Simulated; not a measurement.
# Angle-resolved view of the (100) face of fcc Rh (6-atom slab), part 3 of 3

Aim: the bands that angle-resolved photoemission would see on the (100) face of fcc Rh (6-atom slab), and the vacuum level.

DFT, LDA, plane-wave PAW, default files, scalar-relativistic (the session's first sound run).

So far, work function, upper face (eV): step 3 (relaxing the atoms) 5.47; step 4 (layer-resolved bands, DOS and potential) 5.47.

## (5) With r²SCAN

This step: DFT, r2SCAN, plane-wave PAW, default files, scalar-relativistic.

The run is repeated with r²SCAN on the same cell, to see how much the levels hang on the functional.

The input, input.yaml:

```yaml
crystal:
  lattice:
    - [2.6839652093, 0.0, 0.0]
    - [-2.6839652093, 2.6839652093, 0.0]
    - [0.0, 0.0, 22.48925]
  atoms:
    - { symbol: Rh, position: [1.0, 1.0, 0.703393573] }
    - { symbol: Rh, position: [1.0, 0.5, 0.6247325629] }
    - { symbol: Rh, position: [1.0, 1.0, 0.542194604] }
    - { symbol: Rh, position: [1.0, 0.5, 0.457805396] }
    - { symbol: Rh, position: [1.0, 1.0, 0.3752674371] }
    - { symbol: Rh, position: [1.0, 0.5, 0.296606427] }
kpoints:
  mp_grid: { grid: [20, 20, 1] }
scf:
  occupations: { method: fermi_dirac, width: 0.05 }
  n_extra_bands: 8
hamiltonian:
  xc: r2scan
  pseudopotentials: { kind: paw }
output:
  forces: true
  write_potential: true
  volumetric_format: []
  eigenstates:
    kpoints:
      - [0.5, 0.0, 0.0]
      - [0.45833333, 0.0, 0.0]
      - [0.41666667, 0.0, 0.0]
      - [0.375, 0.0, 0.0]
      - [0.33333333, 0.0, 0.0]
      - [0.29166667, 0.0, 0.0]
      # [... 29 more points ...]
      - [0.05555556, 0.05555556, 0.0]
      - [0.02777778, 0.02777778, 0.0]
    e_range: [-8.0, 4.0]
    unfold:
      supercell_matrix: [[1, 0, 0], [0, 1, 0], [0, 0, 1]]
      layers:
        axis: 3
        edges: [0.118743, 0.416536, 0.416636, 0.583363, 0.583463, 0.881256]
```

Command:

```
$ dft run input.yaml --threads 4 --pin off --max-ram 12288MiB --backend cpu --events-out ev --progress --plain --runs-dir out
```

Numbers of over 12 decimals in the logs are rounded to 6 here.

The program printed:

```text
[...]
Crystal: 6 atoms, lattice volume = 162.005 Å³
Basis set: ecut = 500 eV, 4055 PW (Γ), exchange–correlation on 80×120×720 points (64 copies of the dense FFT grid, shifted against one another)
Bands: 59, of which v1, the nominal top of the filled ones, is band 51 counted from 1 (50 counted from 0)
Symmetry: 16 space group operations
[...]
k-points: 66 of 400
[...]
SCF iter   1: F=—  HF=-38489.176401 eV  |F-HF|=—  |Δ(HF+E_count)|=         —  Δρ=9.70e-3  dr2=1.05e-1  dr2_τ=6.00e-2  ethr=1.77e-3  ⟨swp⟩=8.4  Hψ=16752  notcnv=0  defer=10
[...]
SCF iter   8: F=-38489.251240 eV  HF=-38489.251240 eV  |F-HF|=1.72e-8  |Δ(HF+E_count)|=   3.35e-7  Δρ=7.26e-6  dr2=7.45e-8  dr2_τ=4.59e-9  ethr=9.80e-11  ⟨swp⟩=13.8  Hψ=35426  notcnv=0
SCF 1 converged in 8 iterations: F = -38489.251240 eV  dr2 = 7.45e-8
[...]
SCF converged after 8 iterations
Free energy (F): -38489.251240 eV
[...]
Internal energy: -38489.191791 eV  (E = F + TS)
E sigma→0 (E₀):  -38489.221516 eV
Entropy (-TS):   -0.059449 eV (-9.908 meV/atom)
Fermi energy:    8.840956 eV
[...]
--- Forces (eV/Å), atoms counted from 1 ---
  atom   1  Rh     0.00000000     0.00000000     0.55402726
  atom   2  Rh     0.00000000     0.00000000    -0.08344467
  atom   3  Rh     0.00000000    -0.00000000    -0.18987829
  atom   4  Rh     0.00000000    -0.00000000     0.18987829
  atom   5  Rh     0.00000000     0.00000000     0.08344467
  atom   6  Rh     0.00000000     0.00000000    -0.55402726
  max |Σ_I F_I| component: 2.02e-28 eV/Å
--- Band table (eV; the first three rows and the last of 66) ---
  k-point 0: bands = [... 47 lower, 7.8339, 8.1665, 8.1665, 8.3893, 8.9205, 9.0960, 9.2187, 9.2187, ... 4 higher]
  k-point 1: bands = [... 47 lower, 7.8549, 7.9296, 8.0095, 8.5288, 8.7713, 8.9981, 9.2810, 9.3178, ... 4 higher]
  k-point 2: bands = [... 47 lower, 7.8268, 7.8633, 8.0031, 8.5489, 8.6541, 8.6993, 8.8458, 9.2280, ... 4 higher]
  k-point 65: bands = [... 47 lower, 9.3434, 9.6828, 9.6828, 9.8854, 9.8854, 10.3188, 10.3188, 13.1343, ... 4 higher]
```

Elapsed: 29 s, on 4 threads of Arm Neoverse V1, shared host; peak memory 1.2 GiB; 1.9 min of CPU time.

Numbers from this step:

```
free energy               : -38489.2512 eV
energy at zero smearing   : -38489.2215 eV
smearing term TS          : 0.05945 eV
Fermi energy              : 8.841 eV
work function, upper face : 5.093 eV
work function, lower face : 5.093 eV
```

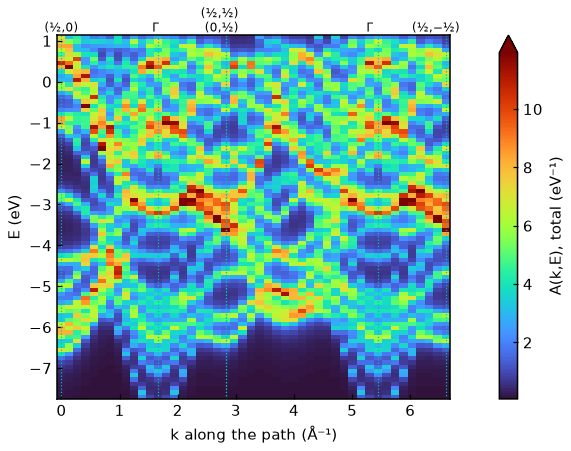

A(k,E), total over k along the path and E. Zero: Fermi level.

Peaks of A(k,E) at the labelled points: for each region the eleven nearest the zero at most, each over 6 % of that point's highest, and the highest may be left out; weight and spread sum the levels within three half widths or 0.3 eV, so near peaks share levels. Peaks of the spectral function, the first 40 of 145 rows:

```
point  weight on  E (eV)  A (1/eV)  weight near the peak  rms spread of levels (eV)
(½,0)      total   -5.56     7.214                     2                          0
(½,0)      total   -5.02     6.885                     2                          0
(½,0)      total   -4.34     6.641                     2                          0
(½,0)      total   -2.84     6.483                     2                          0
(½,0)      total   -1.04     8.522                     4                      0.079
(½,0)      total   -0.92      8.57                     4                      0.079
(½,0)      total   -0.12     7.083                     2                          0
(½,0)      total    0.46     10.71                     4                      0.055
(½,0)      total    0.84     8.685                     4                      0.101
(½,0)      total    1.04     8.415                     4                      0.101
(½,0)        top   -6.16     2.183                  1.14                      0.093
(½,0)        top   -5.98       2.7                  1.14                      0.093
(½,0)        top   -5.56     2.925                 0.833                          0
(½,0)        top   -5.02     2.658                 0.778                          0
(½,0)        top   -4.34       2.1                 0.628                          0
(½,0)        top   -2.84     2.024                 0.623                          0
(½,0)        top   -1.06     3.128                 1.307                      0.076
(½,0)        top   -0.12     3.158                 0.922                          0
(½,0)        top    0.46     3.342                  1.22                      0.055
(½,0)        top    0.84     3.552                     1                       0.01
(½,0)     middle   -6.56       3.2                 0.913                          0
(½,0)     middle   -6.16      4.08                 1.719                      0.092
(½,0)     middle      -6     3.054                 1.719                      0.092
(½,0)     middle   -5.56      1.36                 0.333                          0
(½,0)     middle   -5.02     1.569                 0.444                          0
(½,0)     middle   -4.34      2.44                 0.743                          0
(½,0)     middle   -2.84     2.432                 0.753                          0
(½,0)     middle    -0.9     3.615                 1.384                       0.07
(½,0)     middle   -0.12     0.765                 0.155                          0
(½,0)     middle    0.44     4.048                  1.56                      0.055
(½,0)     middle    1.04       6.5                     2                       0.01
    Γ      total    -3.2     10.31                     3                      0.003
    Γ      total   -2.76     7.082                     2                          0
    Γ      total    -1.8     9.585                     3                      0.029
    Γ      total   -1.44     5.484                     3                      0.115
    Γ      total   -1.18     9.022                     5                      0.155
    Γ      total   -1.04     8.911                     4                      0.089
    Γ      total   -0.68     7.971                     3                      0.105
    Γ      total   -0.46     5.079                     3                      0.105
    Γ      total    0.38     9.744                     5                      0.129
```

The planar mean, electrostatic potential oscillates, so the rows of the table below give means over windows of 1.87 Å about each position, cut where the curve ends. Its maxima inside the range that stand out by 2 % of the span (Å: eV): 7.5: -5.33, 9.4: -3.92, 11.2: -3.30, 13.1: -3.92, 15.0: -5.33. Its minima: 6.6: -21.8, 8.5: -22.2, 10.2: -22.0, 12.2: -22.0, 14.0: -22.2, 15.9: -21.8.

From the Fermi level. The planar mean, electrostatic potential by z; means over each step:

```csv
z (Å),"planar mean, electrostatic potential (eV)"
0.94,5.09
2.81,5.09
4.68,4.41
6.54,-12.4
8.42,-13.7
10.29,-13.4
12.16,-13.4
14.03,-13.7
15.90,-12.6
17.77,4.31
19.64,5.09
21.50,5.09
```

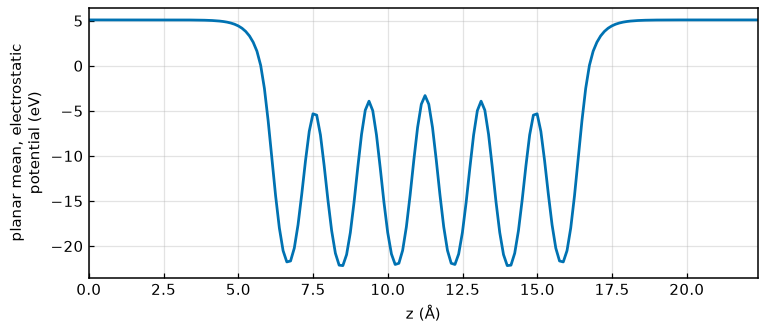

Planar mean, electrostatic potential against z.

Levels are drawn here with a half width of 0.1 eV, so heights of A(k,E) don't compare between steps with other widths.

The two runs compared:

| quantity | this run | base run | difference |
| --- | --- | --- | --- |
| work function, upper face (eV) | 5.0929 | 5.4722 | -0.379 |
| work function, lower face (eV) | 5.0929 | 5.4722 | -0.379 |

The two runs differ clearly in the work function, upper face: 5.09 eV against 5.47 eV.

## (6) Other settings

This step: DFT, LDA, plane-wave PAW, default files, scalar-relativistic; changed: accuracy = "low", hamiltonian.hubbard = {"sites": [{"species": "Rh", "l": "d", "u_eff": 3.0}], "double_counting": "amf"}.

Other settings are tried.

input.yaml, the sections that differ from step 5:

```yaml
hamiltonian:
  xc: lda
  pseudopotentials: { kind: paw }
  hubbard: { sites: [{ species: Rh, l: d, u_eff: 3.0 }], double_counting: amf }
output:
  forces: true
  write_potential: true
  volumetric_format: []
  dos:
    projected: true
    de: 0.05
    e_range: [-30, 12]
    method: { smearing: { sigma: 0.15, scheme: gaussian } }
accuracy: low
# crystal, kpoints, scf: as in step 5
```

The program printed:

```text
Rh: projections on atomic orbitals take those of the free atom [Ar 3d10] 4s2 4p6 4d8 5s1, of charge +0.00 (hamiltonian.pseudopotentials.projection_atoms); the dataset's partial waves leave at most 8.9e-6 of an orbital's norm unspanned inside its sphere
[...]
Crystal: 6 atoms, lattice volume = 162.005 Å³
Basis set: ecut = 420 eV, 3183 PW (Γ)
Bands: 59, of which v1, the nominal top of the filled ones, is band 51 counted from 1 (50 counted from 0)
Symmetry: 16 space group operations
[...]
k-points: 66 of 400
[...]
SCF iter   1: F=—  HF=-37672.837978 eV  |F-HF|=—  |Δ(HF+E_count)|=         —  Δρ=8.57e-2  dr2=1.22e1  ethr=3.10e-3  ⟨swp⟩=8.7  Hψ=16301  notcnv=0  defer=4
[...]
SCF iter  15: F=-37669.331220 eV  HF=-37669.331220 eV  |F-HF|=9.98e-9  |Δ(HF+E_count)|=   1.90e-9  Δρ=4.99e-6  dr2=3.11e-8  ethr=9.80e-11  ⟨swp⟩=10.0  Hψ=27703  notcnv=0
SCF 1 converged in 15 iterations: F = -37669.331220 eV  dr2 = 3.11e-8
[...]
SCF converged after 15 iterations
Free energy (F): -37669.331220 eV
[...]
Internal energy: -37669.272586 eV  (E = F + TS)
E sigma→0 (E₀):  -37669.301903 eV
Entropy (-TS):   -0.058634 eV (-9.772 meV/atom)
Fermi energy:    8.551395 eV
[...]
DFT+U double counting: amf (around mean field; hamiltonian.hubbard.double_counting)
--- Forces (eV/Å), atoms counted from 1 ---
  atom   1  Rh    -0.00000000     0.00000000    -0.01905011
  atom   2  Rh    -0.00000000     0.00000000     0.01153762
  atom   3  Rh    -0.00000000    -0.00000000    -0.19897244
  atom   4  Rh    -0.00000000    -0.00000000     0.19897244
  atom   5  Rh    -0.00000000     0.00000000    -0.01153762
  atom   6  Rh    -0.00000000     0.00000000     0.01905011
  max |Σ_I F_I| component: 1.04e-17 eV/Å
--- Band table (eV; the first three rows and the last of 66) ---
  k-point 0: bands = [... 47 lower, 7.5447, 7.9901, 7.9901, 8.0601, 8.5706, 8.6776, 9.0266, 9.0266, ... 4 higher]
  k-point 1: bands = [... 47 lower, 7.5816, 7.7197, 7.7582, 8.2637, 8.4433, 8.7922, 8.9350, 9.0388, ... 4 higher]
  k-point 2: bands = [... 47 lower, 7.5308, 7.6171, 7.7283, 8.2249, 8.4066, 8.4544, 8.6352, 8.9546, ... 4 higher]
  k-point 65: bands = [... 47 lower, 9.1477, 9.4079, 9.4079, 9.6961, 9.6961, 10.1054, 10.1054, 12.5336, ... 4 higher]
Occupation matrices written to <dir>
```

Wall time 19 s (4 threads); peak memory 0.98 GiB.

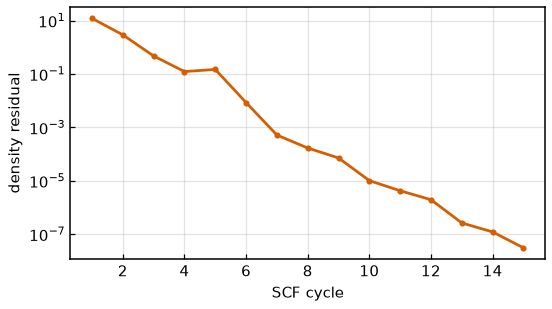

Residual by cycle in this run.

The run finished with changed settings (accuracy = "low" and hamiltonian.hubbard); it serves as a test.

Side by side:

```
                                                                             quantity  this run  sound run  difference
                                                                smearing term TS (eV)  0.058634   0.062998    -0.00436
                                                                    Fermi energy (eV)    8.5514     8.5834     -0.0320
                                                               gap by band count (eV)   -1.7908    -1.7038     -0.0870
share of occupied states in no projected shell (of the occupied states in the window)    0.0112     0.0114     -2.0e-4
                                              DOS at the Fermi level (states/eV/cell)    7.1684     7.7361      -0.568
                                                       work function, upper face (eV)    5.5093     5.4722      0.0371
                                                       work function, lower face (eV)    5.5093     5.4722      0.0371
```

The two runs differ clearly in the gap by band count: -1.79 eV against -1.70 eV.

## (7) Results

```json
{
 "work function": "5.47 eV",
 "states held at the top": "0.55 eV at Γ (48 % on each face); -1.18 eV at Γ (49 % on each face)",
 "Rh 4d centre of the filled part above −10 eV, from the plotted curve, layer 1": "-2.42 eV",
 "Rh 4d centre of the filled part above −10 eV, from the plotted curve, layer 3": "-3.12 eV",
 "Rh 4d centre of the filled part above −10 eV, from the plotted curve, middle": "-3.12 eV"
}
```

In words: The Fermi level of the (100) face of fcc Rh (6-atom slab) lies 5.47 eV below the vacuum. 2 levels of weight over 0.3 between −3.0 and 0.8 eV at the labelled points keep to the outer layers (over 36 % in the top region, under 6 % in the middle), as surface states do (in so thin a slab a quantum-well level with a node in the middle can look the same); of these the nearest to the zero is at 0.55 eV (Γ), an empty state that only inverse or two-photon photoemission would see. At 21.2 eV the valence spectrum has its highest listed peaks within 9.35 eV at 0.8 eV (Rh 4d), 1.7 eV (Rh 4d), 2.0 eV (Rh 4d), 2.9 eV (Rh 4d) and 4.2 eV (Rh 4d). At 1486.7 eV the valence spectrum has its highest listed peaks within 9.35 eV at 0.8 eV (Rh 4d), 1.7 eV (Rh 4d), 2.9 eV (Rh 4d), 4.2 eV (Rh 4d) and 5.2 eV (Rh 4d). The shell named is the one with most of the intensity, cross sections included, not always the one with most states there. In the main run, from 1486.7 eV towards hard X-rays the Rh 5s share grows by 12 points, as its cross section falls more slowly with photon energy than those of the shells it gains on. With r²SCAN, the work function moves from 5.47 to 5.09 eV. Small or evenly spaced maxima in the DOS and spectra can be ripples of the k-mesh or the slab's few quantum-well levels. The slab's own atoms span 9.1 Å, so bulk bands appear as a few quantum-well levels, and states of the two faces can mix.

[Logs are printed without paths, hosts, clocks, repeated set-up lines and the standing remarks that a program may print on its own settings, such as how far it seeks lower states.]

[Hosts, paths, dates, database ids (printed as entryN), source tags and the programs' standing remarks are cut or masked in the printed files.]

[Maps of the electrostatic potential energy from the program leave out the sawtooth potential of an applied field or a dipole correction, so their vacuum need not be flat; work functions include it.]
